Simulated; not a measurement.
# InAs (F-43m) under biaxial strain in the (001) plane, part 2 of 2

Aim: how do the optical modes of InAs (F-43m) shift and split under this strain?

DFT LDA, scalar-relativistic, plane waves, PAW; PAW set soft_1.

So far. Step 3 (Tight relaxation): The largest force component left is 0.48 meV/Å and the pressure is 0.002 GPa, within the tolerances set. The cell now holds 27.35 Å³/atom.

The database entry behind the starting cell differs from later determinations by our own check (about 0.4 % short), so it need not match the best structure at ambient conditions.

## Step 4: Zone-centre response at rest

The force constants come from the linear response of the density to a displacement.

The modes at rest are the reference of the series.

Contents of input.yaml:

```yaml
crystal:
  lattice:
    - [0.0, 3.0127892334, 3.0127892334]
    - [3.0127892334, 0.0, 3.0127892334]
    - [3.0127892334, 3.0127892334, 0.0]
  atoms:
    - { symbol: As, position: [0.7499813554, 0.7499813554, 0.7499813554] }
    - { symbol: In, position: [1.86446e-05, 1.86446e-05, 1.86446e-05] }
kpoints:
  mp_grid: { grid: [12, 12, 12], shift: [0.5, 0.5, 0.5] }
hamiltonian:
  xc: lda
  pseudopotentials: { kind: paw, paw: { folder: soft_1 }, xc_functional: pbe }
scf:
  occupations: { method: gaussian, width: 0.015 }
output:
  eigenvalues: true
phonons:
  method: dfpt
```

Started as:

```bash
dft run input.yaml --threads 4 --pin off --max-ram 10240MiB --backend cpu --events-out ev --progress --plain --runs-dir out
```

Numbers of over 12 decimals in the logs are rounded to 6 here.

Log:

```text
[...]
Crystal: 2 atoms, lattice volume = 54.694 Å³
Basis set: ecut = 420 eV, 1067 PW (Γ), exchange–correlation on 60×60×60 points (8 copies of the dense FFT grid, shifted against one another)
Bands: 18, of which v1, the nominal top of the filled ones, is band 14 counted from 1 (13 counted from 0)
Symmetry: 6 space group operations
k-points: 468 of 1728 (irreducible under 2 space group operations, time reversal used)
[...]
SCF iter   1: F=—  HF=-10231.429647 eV  |F-HF|=—  |Δ(HF+E_count)|=         —  Δρ=2.80e-2  dr2=3.82e-1  ethr=3.10e-3  ⟨swp⟩=6.0  Hψ=42399  notcnv=0
[...]
SCF iter   9: F=-10231.302745 eV  HF=-10231.302745 eV  |F-HF|=3.64e-12  |Δ(HF+E_count)|=  3.64e-12  Δρ=8.46e-8  dr2=1.72e-12  ethr=1.00e-12  ⟨swp⟩=5.9  Hψ=34850  notcnv=0
SCF 1 converged in 9 iterations: F = -10231.302745 eV  dr2 = 1.72e-12
[...]
DFPT response loops at Γ: preconditioner auto → none (the input reference at scf.mixing.eps_inf says where Resta's filter doesn't serve); β = 0.50; Broyden in place of MSR1
SCF converged after 9 iterations
Free energy (F): -10231.302745 eV
[...]
Internal energy: -10231.302745 eV  (E = F + TS)
E sigma→0 (E₀):  -10231.302745 eV
Fermi energy:    7.657222 eV
[...]
--- Band table (eV; the first three rows and the last of 468) ---
  k-point 0: bands = [... 10 lower, -4.4876, 6.7142, 7.4758, 7.4758, 7.8382, 11.3384, 11.3780, 11.3780]
  k-point 1: bands = [... 10 lower, -4.3888, 5.8445, 7.2038, 7.4263, 8.4497, 11.2916, 11.4666, 11.7394]
  k-point 2: bands = [... 10 lower, -4.1528, 4.6645, 6.8962, 7.2208, 8.7791, 11.6249, 11.7497, 12.1821]
  k-point 467: bands = [... 10 lower, -2.9898, 1.6229, 6.3291, 6.4545, 8.4848, 12.0461, 12.1951, 14.2851]
--- Phonons (Γ-DFPT): 2 representative perturbations + reference, on 468 of 1728 k-points (Σ response iterations 6) ---
  k mesh reduced under 2 symmetry operations, with k and −k counted as one. Each operation leaves every solved perturbation unchanged. A smaller set is not used because it would not reduce the number of displacements times k-points to solve
  ASR residual: 9.095e-5 → 0.000e0 eV/Å²; symmetrization residual: 2.103e-5 eV/Å²
  ASR residual per site (eV/Å²): 2.98e-5 9.09e-5
  Γ frequencies (cm⁻¹): 0.00 0.00 0.00 215.24 215.24 215.26
  non-analytic LO–TO correction: not included (Born effective charges unavailable; polar crystals: no LO–TO splitting at Γ)
```

Elapsed: 41 s, on 4 threads of Arm Neoverse V1, shared host; peak memory 1.5 GiB; 2.5 min of CPU time.

This step gave:

```
sum-rule residual before enforcement                    : 9.09e-5 eV/Å²
highest optical mode at the zone centre (no LO-TO term) : 215.3 cm⁻¹
lowest optical zone-centre mode                         : 215.2 cm⁻¹
```

Patterns of degenerate modes are one choice out of their space. The modes at Γ (shares of kinetic energy by element, %):

```csv
mode,frequency (cm⁻¹),As %,In %
1,0.0,39,61
2,0.0,39,61
3,0.0,39,61
4,215.2,61,39
5,215.2,61,39
6,215.3,61,39
```

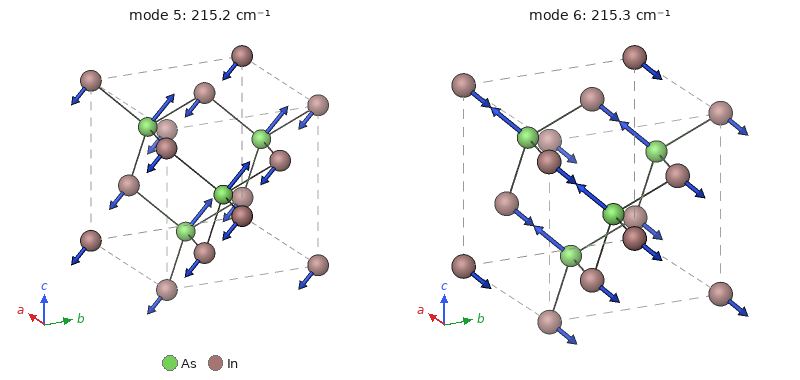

Displacement patterns of modes 5 and 6 at Γ; arrows are exaggerated. Bonds to atoms that aren't drawn are left out. Some periodic images of atoms are drawn too.

Before it was imposed, the acoustic sum rule was missed by 9.1e-5 eV/Å². Small misses are needed for a sound result but don't prove that mesh and cutoff are converged. The lowest optical mode is real, 215 cm⁻¹.

## Step 5: A member of the series: biaxial strain of +4 % in the (001) plane

The cell takes a biaxial strain of +4 % in the (001) plane. The strained lengths are held, while the rest of the cell and the atoms relax.

input.yaml, the sections that differ from step 4:

```yaml
crystal:
  lattice:
    - [0.0, 3.1333008026, 2.9077201936]
    - [3.1333008026, 0.0, 2.9077201936]
    - [3.1333008026, 3.1333008026, 0.0]
  atoms:
    - { symbol: As, position: [0.7499974237, 0.7499974237, 0.7499692846] }
    - { symbol: In, position: [2.5763e-06, 2.5763e-06, 3.07154e-05] }
  conventional_axes: [[-1, 1, 1], [1, -1, 1], [1, 1, -1]]
output:
  forces: true
  stress: true
  eigenvalues: true
relax:
  adjacent_minimum: "off"
  f_tol: 0.001
  max_steps: 60
  cell: { stress_tol: 0.01, fix: [a, b, angles] }
# kpoints, hamiltonian, scf: as in step 4
# phonons: removed
```

Log:

```text
[...]
Crystal: 2 atoms, lattice volume = 57.094 Å³
Basis set: ecut = 420 eV, 1121 PW (Γ)
Bands: 18, of which v1, the nominal top of the filled ones, is band 14 counted from 1 (13 counted from 0)
Symmetry: 2 space group operations
[...]
k-points: 468 of 1728 (time reversal used)
[...]
k-point 467: bands = [... 10 lower, -3.2452, 1.4064, 5.4167, 6.2434, 8.3317, 11.4033, 12.1396, 13.9597]
--- Relaxed structure (3 steps of the walk, 3 accepted, 1 SCFs on fresh bases) ---
[...]
cell:  # Å, volume = 56.3711 Å³
    - [0, 3.1333008026, 2.870931]
    - [3.1333008026, 0, 2.870931]
    - [3.1333008026, 3.1333008026, 0]
  atoms:
    - { symbol: As, position: [0.750001, 0.750001, 0.749978] }
[...]
[key lines of the parts left out:]
SCF converged after 6 iterations
Free energy (F): -10231.263940 eV
Fermi energy:    7.310717 eV
P = ⅓ Tr σ = -1.8233 GPa (-18.233 kbar)
```

Elapsed: 53 s, on 4 threads; peak memory 0.79 GiB; 3.5 min of CPU time.

Step by step:

```csv
step,energy less that of the first step (eV),largest force component (eV/Å),pressure (GPa),volume (Å³)
1,0.0000,0.0003,-2.42,57.09
2,-0.0019,0.0001,-1.85,56.40
3,-0.0019,0.0001,-1.82,56.37
4*,-0.0018,0.0001,-1.82,56.37
```

Relaxation steps marked * repeat the geometry before them on a plane-wave basis chosen anew for their cell, so energy and pressure can jump there.

Forces are held to the 2 operations that the run works with; a distortion that breaks them can't arise in this run.

```csv
"conventional cell, symmetrised",before,after,change
a (Å),4.431,4.431,-0.0 %
b (Å),4.431,4.431,-0.0 %
c (Å),5.815,5.742,-1.3 %
volume (Å³/atom),28.55,28.19,-1.3 %
```

Final coordinates:

```cif
data_structure
_symmetry_space_group_name_H-M 'P 1'
_symmetry_Int_Tables_number 1
_cell_length_a 4.2497
_cell_length_b 4.2497
_cell_length_c 4.4312
_cell_angle_alpha 58.577
_cell_angle_beta 58.577
_cell_angle_gamma 62.846
_cell_volume 56.37
loop_
_atom_site_label
_atom_site_type_symbol
_atom_site_fract_x
_atom_site_fract_y
_atom_site_fract_z
_atom_site_occupancy
As1 As 0.75000 0.75000 0.74998 1
In2 In 0.00000 0.00000 0.00002 1
```

Numbers from this step:

* pressure: -1.823 GPa
* gap on the k-mesh: 0.2820 eV
* volume per atom: 28.19 Å³

The largest force component left is 0.057 meV/Å.

## Step 6: Modes of this member: biaxial strain of +4 % in the (001) plane

The zone-centre modes follow for biaxial strain of +4 % in the (001) plane.

input.yaml, the sections that differ from step 5:

```yaml
crystal:
  lattice:
    - [0.0, 3.1333008026, 2.8709306537]
    - [3.1333008026, 0.0, 2.8709306537]
    - [3.1333008026, 3.1333008026, 0.0]
  atoms:
    - { symbol: As, position: [0.7500005898, 0.7500005898, 0.7499777022] }
    - { symbol: In, position: [-5.898e-07, -5.898e-07, 2.22978e-05] }
output:
  eigenvalues: true
phonons:
  method: dfpt
# kpoints, hamiltonian, scf: as in step 5
# relax: removed
```

Log:

```text
[...]
Crystal: 2 atoms, lattice volume = 56.371 Å³
Basis set: ecut = 420 eV, 1121 PW (Γ), exchange–correlation on 60×60×60 points (8 copies of the dense FFT grid, shifted against one another)
Bands: 18, of which v1, the nominal top of the filled ones, is band 14 counted from 1 (13 counted from 0)
Symmetry: 2 space group operations
k-points: 864 of 1728 (irreducible under 1 space group operation, time reversal used)
[...]
SCF iter   1: F=—  HF=-10231.384798 eV  |F-HF|=—  |Δ(HF+E_count)|=         —  Δρ=2.69e-2  dr2=3.61e-1  ethr=3.10e-3  ⟨swp⟩=6.0  Hψ=78075  notcnv=0
[...]
SCF iter   9: F=-10231.263941 eV  HF=-10231.263941 eV  |F-HF|=5.46e-12  |Δ(HF+E_count)|=  1.27e-11  Δρ=9.85e-8  dr2=3.25e-12  ethr=1.00e-12  ⟨swp⟩=5.7  Hψ=66999  notcnv=0
SCF 1 converged in 9 iterations: F = -10231.263941 eV  dr2 = 3.25e-12
[...]
SCF converged after 9 iterations
Free energy (F): -10231.263941 eV
[...]
Internal energy: -10231.263941 eV  (E = F + TS)
E sigma→0 (E₀):  -10231.263941 eV
Fermi energy:    7.310717 eV
[...]
--- Band table (eV; the first three rows and the last of 864) ---
  k-point 0: bands = [... 10 lower, -4.6743, 6.1925, 6.9497, 7.1241, 7.4514, 10.8392, 11.0644, 11.0692]
  k-point 1: bands = [... 10 lower, -4.5860, 5.3548, 6.8849, 7.0384, 7.9154, 10.9403, 11.1405, 11.2641]
  k-point 2: bands = [... 10 lower, -4.3678, 4.2607, 6.6576, 6.7384, 8.2685, 11.2558, 11.3624, 11.6845]
  k-point 863: bands = [... 10 lower, -3.2768, 1.3902, 5.7567, 6.3360, 7.9457, 11.4423, 12.0781, 13.8968]
[...]
k mesh reduced under 1 symmetry operation, with k and −k counted as one. Each operation leaves every solved perturbation unchanged. A smaller set is not used because it would not reduce the number of displacements times k-points to solve
  ASR residual: 3.526e-5 → 0.000e0 eV/Å²; symmetrization residual: 2.052e-5 eV/Å²
  ASR residual per site (eV/Å²): 1.87e-5 3.53e-5
  Γ frequencies (cm⁻¹): 0.00 0.00 0.00 201.04 206.25 206.40
[...]
```

Elapsed: 1.9 min, on 4 threads; peak memory 2.5 GiB.

This step gave:

```yaml
sum_rule_residual_before_enforcement: 3.53e-5 eV/Å²
highest_optical_mode_at_the_zone_centre_no_lo_to_term: 206.4 cm⁻¹
lowest_optical_zone_centre_mode: 201.0 cm⁻¹
```

Patterns of degenerate modes are one choice out of their space. Modes at Γ, with each element's share of the kinetic energy:

```csv
mode,frequency (cm⁻¹),As %,In %
1,0.0,39,61
2,0.0,39,61
3,0.0,39,61
4,201.0,61,39
5,206.2,61,39
6,206.4,61,39
```

Without the LO-TO term the lowest optical mode is real, 201 cm⁻¹, and the highest lies at 206.4 cm⁻¹.

Between step 4 and this run (strain 4 %) the value for the highest optical mode at the zone centre (no LO-TO term) moves from 215 cm⁻¹ to 206 cm⁻¹ (-4 %).

## Step 7: Relaxation of a member: biaxial strain of -4 % in the (001) plane

The cell takes a biaxial strain of -4 % in the (001) plane. The strained lengths are held, while the rest of the cell and the atoms relax.

input.yaml, the sections that differ from step 6:

```yaml
crystal:
  lattice:
    - [0.0, 2.8922776641, 3.1131262409]
    - [2.8922776641, 0.0, 3.1131262409]
    - [2.8922776641, 2.8922776641, 0.0]
  atoms:
    - { symbol: As, position: [0.7499819283, 0.7499819283, 0.7500061863] }
    - { symbol: In, position: [1.80717e-05, 1.80717e-05, -6.1863e-06] }
  conventional_axes: [[-1, 1, 1], [1, -1, 1], [1, 1, -1]]
output:
  forces: true
  stress: true
  eigenvalues: true
relax:
  adjacent_minimum: "off"
  f_tol: 0.001
  max_steps: 60
  cell: { stress_tol: 0.01, fix: [a, b, angles] }
# kpoints, hamiltonian, scf: as in step 6
# phonons: removed
```

Log:

```text
[...]
Crystal: 2 atoms, lattice volume = 52.084 Å³
Basis set: ecut = 420 eV, 999 PW (Γ)
Bands: 18, of which v1, the nominal top of the filled ones, is band 14 counted from 1 (13 counted from 0)
Symmetry: 2 space group operations
[...]
k-points: 468 of 1728 (time reversal used)
[...]
k-point 467: bands = [... 10 lower, -2.5472, 1.9927, 6.3737, 6.8770, 9.3500, 12.5462, 12.8804, 15.1338]
--- Relaxed structure (3 steps of the walk, 3 accepted, 1 SCFs on fresh bases) ---
[...]
cell:  # Å, volume = 52.6314 Å³
    - [0, 2.8922776641, 3.145831]
    - [2.8922776641, 0, 3.145831]
    - [2.8922776641, 2.8922776641, 0]
  atoms:
    - { symbol: As, position: [0.749981, 0.749981, 0.750010] }
[...]
[key lines of the parts left out:]
SCF converged after 6 iterations
Free energy (F): -10231.256076 eV
Fermi energy:    8.317882 eV
P = ⅓ Tr σ = 2.3721 GPa (23.721 kbar)
```

Wall time 51 s (4 threads); peak memory 0.75 GiB; 3.3 min of CPU time.

Step by step:

```csv
step,energy less that of the first step (eV),largest force component (eV/Å),pressure (GPa),volume (Å³)
1,0.0000,0.0002,3.17,52.08
2,-0.0018,0.0003,2.27,52.70
3,-0.0019,0.0000,2.37,52.63
4*,-0.0019,0.0000,2.37,52.63
```

Relaxation steps marked * repeat the geometry before them on a plane-wave basis chosen anew for their cell, so energy and pressure can jump there.

The run keeps the 2 symmetry operations that it works with, so distortions that break them were not tested.

```csv
"conventional cell, symmetrised",before,after,change
a (Å),4.090,4.090,+0.0 %
b (Å),4.090,4.090,+0.0 %
c (Å),6.226,6.292,+1.1 %
volume (Å³/atom),26.04,26.32,+1.1 %
```

Final coordinates:

```xyz
2
Lattice="0.0000 2.8923 3.1458 2.8923 0.0000 3.1458 2.8923 2.8923 0.0000" Properties=species:S:1:pos:R:3 pbc="T T T"
As    4.3384    4.3384    4.7186
In    0.0000    0.0000    0.0001
```

This step gave:

```yaml
pressure: 2.372 GPa
gap_on_the_k_mesh: 0.3164 eV
volume_per_atom: 26.32 Å³
```

The largest force component left is 0.0050 meV/Å.

## Step 8: Modes of this member: biaxial strain of -4 % in the (001) plane

The zone-centre modes follow for biaxial strain of -4 % in the (001) plane.

input.yaml, the sections that differ from step 7:

```yaml
crystal:
  lattice:
    - [0.0, 2.8922776641, 3.1458305663]
    - [2.8922776641, 0.0, 3.1458305663]
    - [2.8922776641, 2.8922776641, 0.0]
  atoms:
    - { symbol: As, position: [0.7499813173, 0.7499813173, 0.7500104148] }
    - { symbol: In, position: [1.86827e-05, 1.86827e-05, -1.04148e-05] }
output:
  eigenvalues: true
phonons:
  method: dfpt
# kpoints, hamiltonian, scf: as in step 7
# relax: removed
```

Log:

```text
Warning: the atoms were moved onto the symmetric positions of the space group found under crystal.symmetry.tolerance 1.0e-5 (fractional; no operation is sought that the atoms, as they stand in a round, miss by more than twice it, and no atom is moved by as much as it), and the run uses the moved positions. Before a round's move an operation carried an atom to 6.76e-5 Å from where it should land, the largest such dist [...]
[...]
k-point 863: bands = [... 10 lower, -2.5819, 1.9611, 6.5897, 7.1336, 8.9896, 12.5728, 12.8913, 14.9320]
[...]
ASR residual: 1.011e-4 → 0.000e0 eV/Å²; symmetrization residual: 2.417e-5 eV/Å²
  The mean over the crystal's operations that its state keeps, some of which do not keep the k mesh, moved the zone centre's force constants by up to 3.716e-3 eV/Å²
  ASR residual per site (eV/Å²): 4.01e-5 1.01e-4
  Γ frequencies (cm⁻¹): 0.00 0.00 0.00 221.14 221.23 230.78
[...]
[key lines of the parts left out:]
SCF converged after 9 iterations
Free energy (F): -10231.256077 eV
Fermi energy:    8.317864 eV
```

The job ended after 1.8 min (4 threads; peak memory 2.4 GiB).

Numbers from this step:

```
sum-rule residual before enforcement                    : 1.01e-4 eV/Å²
highest optical mode at the zone centre (no LO-TO term) : 230.8 cm⁻¹
lowest optical zone-centre mode                         : 221.1 cm⁻¹
```

Patterns of degenerate modes are one choice out of their space. Modes at Γ, with each element's share of the kinetic energy:

```csv
mode,frequency (cm⁻¹),As %,In %
1,0.0,39,61
2,0.0,39,61
3,0.0,39,61
4,221.1,61,39
5,221.2,61,39
6,230.8,61,39
```

Without the LO-TO term the lowest optical mode is real, 221 cm⁻¹, and the highest lies at 230.8 cm⁻¹.

Between step 4 and this run (strain -4 %) the value for the highest optical mode at the zone centre (no LO-TO term) moves from 215 cm⁻¹ to 231 cm⁻¹ (+7 %).

## Step 9: All members side by side

The members are set side by side, also those not shown above.

Stress is positive in compression; energies are extrapolated to zero smearing, and E0 is that at rest; the edges not held and the atoms are relaxed in each cell; all runs use 12×12×12 k points and Gaussian smearing of 0.015 eV. State of the crystal along the series:

```csv
strain (%),in-plane stress (GPa),free strain along [001] (%),E - E0 (meV/atom)
-4,3.558,4.416,23.33
-3,2.584,3.33,12.84
-2,1.669,2.235,5.584
-1,0.8083,1.125,1.367
0,0.001819,0,0
1,-0.7559,-1.138,1.299
2,-1.461,-2.303,5.082
3,-2.122,-3.487,11.17
4,-2.734,-4.708,19.4
```

Optical modes are counted from below at rest and tracked from member to member by their patterns, and modes that stay within 0.3 cm⁻¹ of each other stand once; labels, where given, are those at rest; the edges not held and the atoms are relaxed in each cell; all runs use 12×12×12 k points and Gaussian smearing of 0.015 eV. Optical modes along the series:

```csv
strain (%),"optical mode 1, singlet (cm⁻¹)","optical mode 2, doublet (cm⁻¹)"
-4,230.8,221.2
-3,226.8,220
-2,222.9,218.6
-1,219,217
0,215.2,215.2
1,211.6,213.2
2,208,211
3,204.5,208.7
4,201,206.2
```

Value and slope at zero strain of a cubic (a lower polynomial where under five rows exist) through the rows within 2 % of rest. Slopes at rest:

```csv
mode,frequency (cm⁻¹),shift per percent of strain (cm⁻¹),shift per GPa of compressive stress (cm⁻¹)
"optical mode 1, singlet",215.2,-3.74,4.78
"optical mode 2, doublet",215.2,-1.92,2.45
```

## Step 10: Outcome

* members: 9
* highest optical mode at the zone centre (no LO-TO term), at rest: 215.3 cm⁻¹
* biaxial modulus in the (001) plane: 78.2 GPa
* optical mode 1, singlet, shift per percent: -3.74 cm⁻¹
* optical mode 2, doublet, shift per percent: -1.92 cm⁻¹

**Reading.** The stress changes by 0.78 GPa for each percent, a biaxial modulus of 78 GPa in the (001) plane. For each percent the free edge responds with -1.13 %. The strain lowers the symmetry: the level at 215.2 cm⁻¹ splits, into 230.8 and 221.2 cm⁻¹ at -4 %. The fastest shift in the table of slopes is -3.7 cm⁻¹ for each percent (optical mode 1, singlet), or 4.8 cm⁻¹ for each GPa of compressive stress. For small strain, the measured shift of a line that Raman or infrared light can see, divided by its slope, estimates the stress, if the state of stress is of this kind. These are harmonic frequencies at zero temperature: anharmonic shifts, linewidths and thermal expansion are left out. The PAW files were made for PBE; the program adapts parts of them to the functional of the run, but their partial waves stay those of PBE, an approximation that was not tested in this session. Only the zone centre was solved, so an instability at another wavevector cannot show here. The k mesh is shifted off Γ, so the gap on the mesh misses a band edge that lies there. The shift also lowers the symmetry that the program can use, which splits degenerate modes slightly; labels are left out.

[Logs are printed without paths, hosts, clocks, repeated set-up lines and the standing remarks that a program may print on its own settings, such as how far it seeks lower states.]

[Hosts, paths, dates, database ids (printed as entryN), source tags and the programs' standing remarks are cut or masked in the printed files.]
